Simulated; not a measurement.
# PtSe₂: phonon calculation

- system: PtSe₂ (P-3m1, 3 atoms in the cell)
- method: DFT PBEsol, scalar-relativistic, plane waves, PAW, no spin polarisation

The structure derives from an entry of the Crystallography Open Database. It belongs to a series of runs on one base structure; here: zone-centre phonons at 2 GPa.

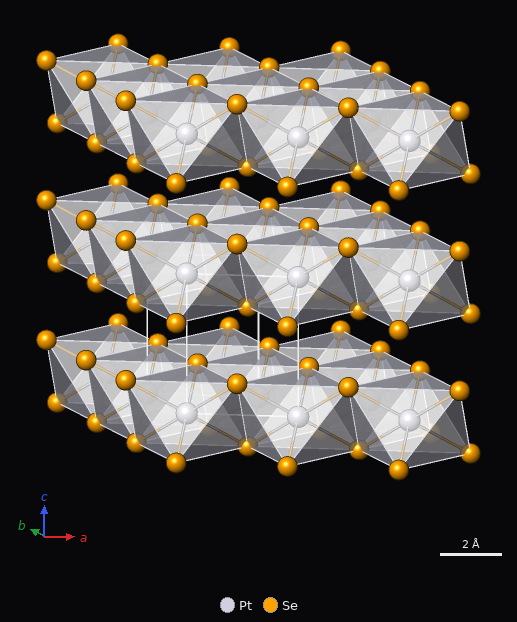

Figure 1. The structure as given in the input (polyhedral view of the cell of the calculation, repeated 2 × 2 × 2, seen slightly off an axis; polyhedra are completed across the faces of the cell).

Results in brief:

- outcome: converged
- space group (tolerance 0.01 Å): P-3m1 (164)
- electrons treated: 50
- free energy: −23233.4863 eV
- Fermi energy: 14.067 eV
- gap on the k-point mesh: none (metallic)
- hardware: 1 thread of Intel Xeon @ 2.70GHz, 189 GiB of memory available, shared host
- wall time: 3.4 min
- peak memory: 1.8 GiB

Notes:

Results for this metal are sensitive to the k-point mesh. Spin–orbit coupling is left out, which matters for Pt.

The input:
```yaml
crystal:
  lattice:
    - [3.7493550876, 0.0, 0.0]
    - [-1.8746775438, 3.2470367536, 0.0]
    - [0.0, 0.0, 4.7305584751]
  atoms:
    - { symbol: Pt, position: [0.0, 0.0, 0.0] }
    - { symbol: Se, position: [0.3333333333, 0.6666666667, 0.2675918022] }
    - { symbol: Se, position: [0.6666666667, 0.3333333333, 0.7324081978] }
basis:
  ecutwfc: 420
kpoints:
  mp_grid: { grid: [12, 12, 8] }
hamiltonian:
  xc: pbesol
scf:
  occupations: { method: fermi_dirac, width: 0.15 }
output:
  eigenvalues: true
phonons:
  method: dfpt
  eigenvectors: true
```

Command:
```bash
dft run input.yaml --threads 1 --pin off --max-ram 3072MiB --backend cpu --events-out ev --progress --plain --runs-dir out
```

Log:
```
band count auto-derived: 31 (N_el = 50.0; filled up to band 25; 30 by the electrons, moments and atoms)
Engine: dft, x86_64-unknown-linux-gnu
Pseudopotentials: kind: paw
Pseudopotential: Pt, paw, valence charge 18, recommended cutoff 420 eV (normal), Pt.paw
Pseudopotential: Se, paw, valence charge 16, recommended cutoff 420 eV (normal), Se.paw
Functional definition: PBEsol
  exchange = pbesol_x
  correlation = pbesol_c
Crystal: 3 atoms, lattice volume = 57.591 Å³
Basis set: ecut = 420 eV, 1119 PW (Γ), exchange–correlation on 54×54×64 points (8 copies of the dense FFT grid, shifted against one another)
Bands: 31, of which v1, the nominal top of the filled ones, is band 25 counted from 1 (24 counted from 0)
Symmetry: 12 space group operations
k-points: 320 of 1152 (irreducible under 2 space group operations, time reversal used)
Non-local potential: Pt, projectors of the file, l = 0: 3, l = 1: 2, l = 2: 2, l = 3: 1
Non-local potential: Se, projectors of the file, l = 0: 2, l = 1: 2, l = 2: 3, l = 3: 1
PAW form: soft (Blöchl's): semilocal exchange-correlation on the pseudo side does not see the compensation charge
PAW frozen core: Pt, regenerated for the run's functional, and the local potential with it (the file was generated under x = pbe(κ = 0.804, μ = 0.2195149727645171), c = pbe(β = 0.06672455060314922))
PAW frozen core: Se, regenerated for the run's functional, and the local potential with it (the file was generated under x = pbe(κ = 0.804, μ = 0.2195149727645171), c = pbe(β = 0.06672455060314922))
PAW one-centre angular grid: Pt, 590 points (default); XC on 64 Gauss nodes
PAW one-centre angular grid: Se, 590 points (default); XC on 64 Gauss nodes
Initial density: superposition of atomic densities (neutral atoms: chi_scale 0, normalization atom), corrected by the library's trained network
Initial wavefunctions: pseudopotential atomic-orbital guess
Functional: x = pbesol(κ = 0.804, μ = 0.12345679012345678), c = pbesol(β = 0.046)
SCF iter   1: F=—  HF=-23233.487085 eV  |F-HF|=—  |Δ(HF+E_count)|=         —  Δρ=3.46e-3  dr2=7.25e-3  ethr=1.77e-3  ⟨swp⟩=5.2  Hψ=37824  notcnv=0
preconditioner: auto → LDOS  [metal: Δε(μ)=0.065 eV  Ē_g=10.901 eV  σ=0.150 eV  W_gap=0.11  n_scr=22 (ndim 8)  ℏωp=23.0 eV  f_vac=0.017  D(μ)=0.75/eV (n_scr^D=2)  β→1.0]
SCF iter   2: F=—  HF=-23233.488242 eV  |F-HF|=—  |Δ(HF+E_count)|=   1.16e-3  Δρ=2.51e-3  dr2=4.14e-3  ethr=1.45e-5  ⟨swp⟩=2.0  Hψ=20596  notcnv=0
SCF iter   3: F=—  HF=-23233.486284 eV  |F-HF|=—  |Δ(HF+E_count)|=   1.96e-3  Δρ=3.35e-4  dr2=7.34e-5  ethr=8.28e-6  ⟨swp⟩=2.0  Hψ=17623  notcnv=0
SCF iter   4: F=—  HF=-23233.486279 eV  |F-HF|=—  |Δ(HF+E_count)|=   5.29e-6  Δρ=9.73e-5  dr2=1.10e-5  ethr=1.47e-7  ⟨swp⟩=2.3  Hψ=15259  notcnv=0
SCF iter   5: F=—  HF=-23233.486277 eV  |F-HF|=—  |Δ(HF+E_count)|=   2.44e-6  Δρ=1.98e-5  dr2=1.21e-7  ethr=2.20e-8  ⟨swp⟩=2.0  Hψ=12818  notcnv=0
SCF iter   6: F=—  HF=-23233.486277 eV  |F-HF|=—  |Δ(HF+E_count)|=   7.70e-7  Δρ=4.01e-6  dr2=8.02e-9  ethr=2.42e-10  ⟨swp⟩=2.0  Hψ=16890  notcnv=0
SCF iter   7: F=—  HF=-23233.486277 eV  |F-HF|=—  |Δ(HF+E_count)|=   2.74e-9  Δρ=1.14e-6  dr2=6.72e-10  ethr=1.60e-11  ⟨swp⟩=2.0  Hψ=16667  notcnv=0
SCF iter   8: F=—  HF=-23233.486277 eV  |F-HF|=—  |Δ(HF+E_count)|=  9.09e-11  Δρ=2.28e-7  dr2=1.46e-11  ethr=1.34e-12  ⟨swp⟩=3.0  Hψ=18624  notcnv=0
SCF iter   9: F=-23233.486277 eV  HF=-23233.486277 eV  |F-HF|=3.64e-12  |Δ(HF+E_count)|=  7.28e-12  Δρ=2.66e-8  dr2=2.16e-13  ethr=1.00e-12  ⟨swp⟩=5.0  Hψ=38226  notcnv=0
SCF 1 converged in 9 iterations: F = -23233.486277 eV  dr2 = 2.16e-13
  greatest PAW one-centre occupation: 1.000 electrons in one spin orbital (limit 2), on the Pt atom at site 0 (counted from 0), in its partial waves of l = 0
DFPT response loops at Γ: preconditioner auto → Kerker (q_TF=auto, 2.665 Å⁻¹) (partly filled bands, converged f_vac=0.014); β = 1.00, the filter's whole step (`scf.mixing.beta` (0.50) is not read by the response loops under this deck's `scf.mixing.preconditioner`; to damp them name `kerker` or `kerker_dos`, under which they read `scf.mixing.beta`, and type it under 1.00, their step now; both keys bind the ground state too); Broyden in place of MSR1
SCF converged after 9 iterations
Free energy (F): -23233.486277 eV
Harris-Foulkes:  -23233.486277 eV  (|F-HF|=3.64e-12)
Internal energy: -23233.427252 eV  (E = F + TS)
E sigma→0 (E₀):  -23233.456765 eV
Entropy (-TS):   -0.059025 eV (-19.675 meV/atom)
Fermi energy:    14.066666 eV
--- Per-component energies (eV) ---
  E_band       = -917.603384
  E_kinetic    = 875.816073
  E_local      = -6350.420848  (includes V_loc(G=0)·N_el)
  E_nonlocal   = -980.267065
  E_hartree    = 2948.165976
  E_xc         = -467.904075
  E_vxc        = -499.858635  (∫ρ·V_xc dr)
  E_paw        = -13053.922491  (= ΣΔE_a)
  E_vpaw       = 140.796153  (= ΣTr[D̂ρ^β])
  E_aug_tail   = -0.001024  (compensation charges beyond the density's cutoff)
  E_ewald      = -6207.197681
  E_core_change = 2.303882  (= ΣΔE_core)
  E_smearing   = -0.059025  (= −TS)
  E_closure    = 0.000000  (closes the sum)
  Σ components = -23233.486277   (vs F -23233.486277, Δ=0.00e0)
--- Band table (eV; the first three rows and the last of 320) ---
  k-point 0: bands = ["-85.2918", "-39.5101", "-39.5101", "-39.4137", "-34.5023", "-34.5023", "-34.4986", "-34.4986", "-34.4948", "-34.4948", "-34.4892", "-34.4889", "-34.4889", "-34.4881", "-1.8109", "1.5611", "6.7775", "7.7041", "7.7041", "10.2469", "10.2469", "11.6367", "13.1003", "13.1003", "15.0090", "15.1640", "15.1640", "17.2384", "18.3226", "21.3371", "21.3371"]
  k-point 1: bands = ["-85.2918", "-39.5101", "-39.5101", "-39.4137", "-34.5021", "-34.5021", "-34.4987", "-34.4987", "-34.4946", "-34.4946", "-34.4892", "-34.4891", "-34.4891", "-34.4880", "-1.7288", "1.3357", "7.0647", "7.7204", "7.7204", "10.2352", "10.2352", "11.6263", "12.9535", "12.9535", "14.5200", "15.3790", "15.3790", "17.4138", "18.7979", "21.2791", "21.2791"]
  k-point 2: bands = ["-85.2918", "-39.5101", "-39.5101", "-39.4137", "-34.5015", "-34.5015", "-34.4990", "-34.4990", "-34.4940", "-34.4940", "-34.4899", "-34.4899", "-34.4894", "-34.4879", "-1.4873", "0.7939", "7.7607", "7.7607", "7.7776", "10.2096", "10.2096", "11.5730", "12.6581", "12.6581", "13.5548", "15.8650", "15.8650", "17.9418", "19.6890", "21.0856", "21.0856"]
  k-point 319: bands = ["-85.2916", "-39.5176", "-39.5143", "-39.4132", "-34.5013", "-34.5004", "-34.4993", "-34.4992", "-34.4934", "-34.4932", "-34.4919", "-34.4914", "-34.4882", "-34.4875", "0.1997", "0.4071", "7.0877", "7.3092", "8.8058", "8.9931", "9.8011", "10.7778", "11.0229", "11.3655", "11.9641", "15.9090", "16.3319", "20.0705", "20.4355", "22.1611", "22.9030"]
--- Phonons (Γ-DFPT): 4 representative perturbations + reference, on 320 of 1152 k-points (Σ response iterations 12) ---
  k mesh reduced under 2 symmetry operations, with k and −k counted as one. Each operation leaves every solved perturbation unchanged. A smaller set is not used because it would not reduce the number of displacements times k-points to solve
  ASR residual: 1.213e-3 → 0.000e0 eV/Å²; symmetrization residual: 8.929e-6 eV/Å²
  ASR residual per site (eV/Å²): 1.21e-3 1.81e-4 1.81e-4
  Γ frequencies (cm⁻¹): 0.00 0.00 0.00 159.04 159.04 206.85 216.54 217.63 217.63
  non-analytic LO–TO correction: not included (Born effective charges unavailable; polar crystals: no LO–TO splitting at Γ)
```

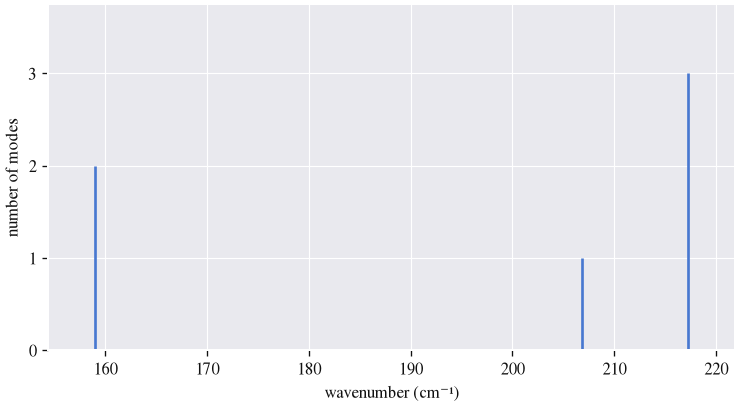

Figure 2. Optical phonons at the zone centre (no LO–TO term); neighbouring modes closer than 3 cm⁻¹ are counted in one stick. 6 modes from 159 to 218 cm⁻¹, none imaginary.

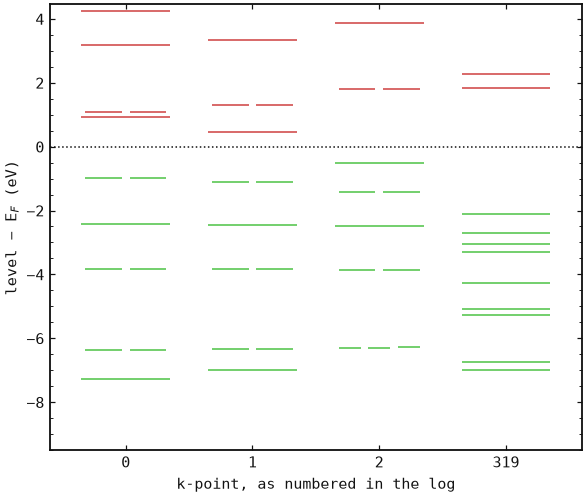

Figure 3. Kohn–Sham levels near the Fermi level (dotted) at the few k-points that the log prints; levels within 0.02 eV of each other stand side by side. The system is metallic on the full mesh.
